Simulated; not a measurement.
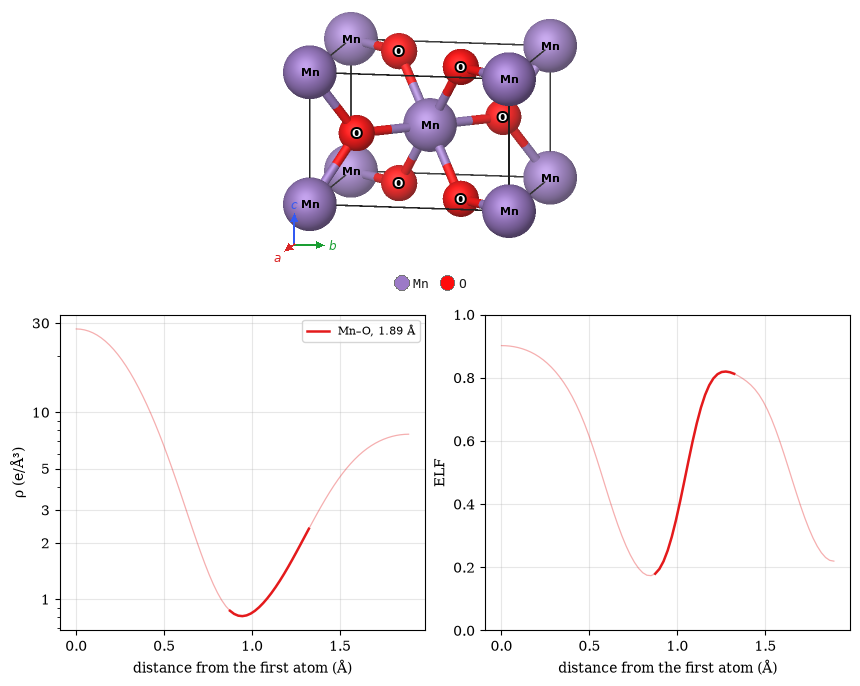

Figure. MnO2. Valence charge density (pseudo) and electron localisation function along straight lines between neighbouring atoms. Thin, pale parts lie inside the atomic spheres. The structure is drawn too.

Space group P4₂/mnm; a structure from a database of computed crystals, not necessarily the ambient phase; computed pressure about −6 GPa in this cell; the SCF solution may not be the lowest one; the program warned that another magnetic order may lie lower; spin-polarised.

The calculation used Kohn-Sham DFT of a periodic cell, PBEsol, built-in PAW.

In a PAW calculation such maps are meaningful between the atoms, not at the nuclei.

**What can be read from the curves?**

Mn–O (1.89 Å): ρ is about 0.81 e/Å³ halfway; the ELF peaks at about 0.80 in the valence shell of O, 0.6 Å from its nucleus, and is about 0.25 at the midpoint; no localised pair shows between them.

Time and hardware: the PBEsol single point behind this (6 atoms in its input) took 6.4 s of wall time on 2 threads of Arm Neoverse V2, with a peak memory of 0.41 GiB. The host was shared, so the time is rough. The program was a development build.
